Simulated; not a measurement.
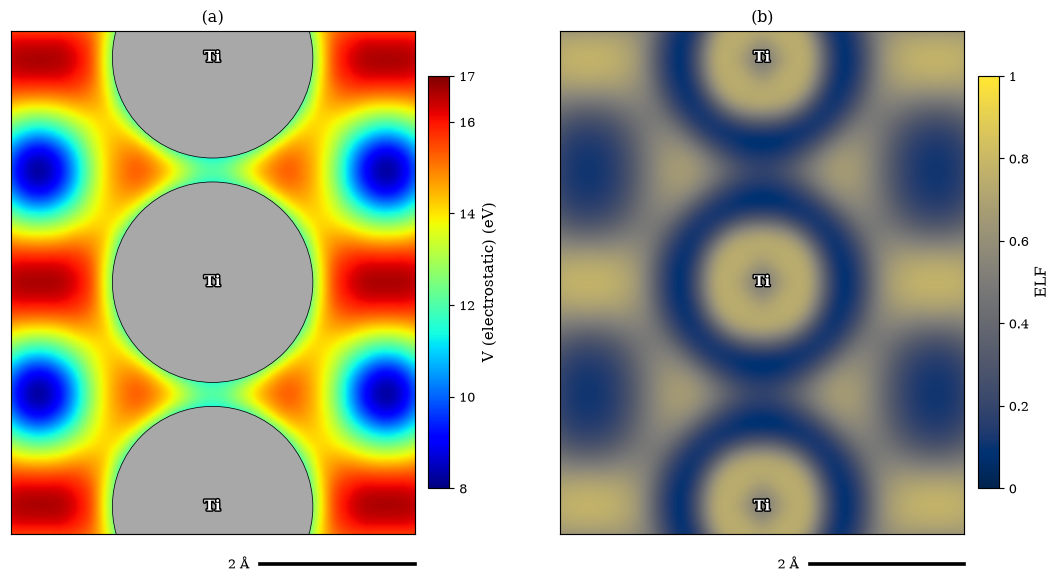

Ti. (a) electrostatic potential energy of an electron; (b) ELF on the (100) plane of the conventional cell. Grey discs cover the atomic cores in the potential map.

Space group P6/mmm; a point of a scan over the structure, not its minimum; a structure from a database of computed crystals, not necessarily the ambient phase; computed pressure about −6 GPa in this cell; computed without spin polarisation; PAW files of the earlier set (soft_1).

Method: DFT PBEsol, scalar-relativistic, plane waves, PAW.

In a PAW calculation such maps are meaningful between the atoms, not at the nuclei.

Describe what can be read from this map.

The section cuts through Ti sites. Ti–Ti (2.91 Å): the ELF is about 0.20 at the midpoint (no localised pair shows between them). The ELF has a maximum of about 0.75 in the space between the atoms, 2.0 Å from four Ti atoms, on no atom or two-centre bond. The features right at Ti lie inside the PAW spheres, where the map follows smoothed inner orbitals and isn't to be read closely. Outside the cores the potential energy rises away from the atoms and is highest about 2.0 Å from the nearest atoms; its zero is arbitrary.

Metal or insulator at this level of theory?

It is gapless in this calculation (a metal or semimetal).

Cost: a run of the PBEsol single point behind this (3 atoms in its input) needed 4.1 s of wall time on 2 threads of Intel Xeon 6975P-C (Granite Rapids), with a peak memory of 0.54 GiB. Command: `dft run input.yaml --threads 2 --pin off --max-ram 4096MiB --backend cpu --events-out ev --progress --plain --runs-dir out`. The host was shared, so the time is rough. The program was a development build.
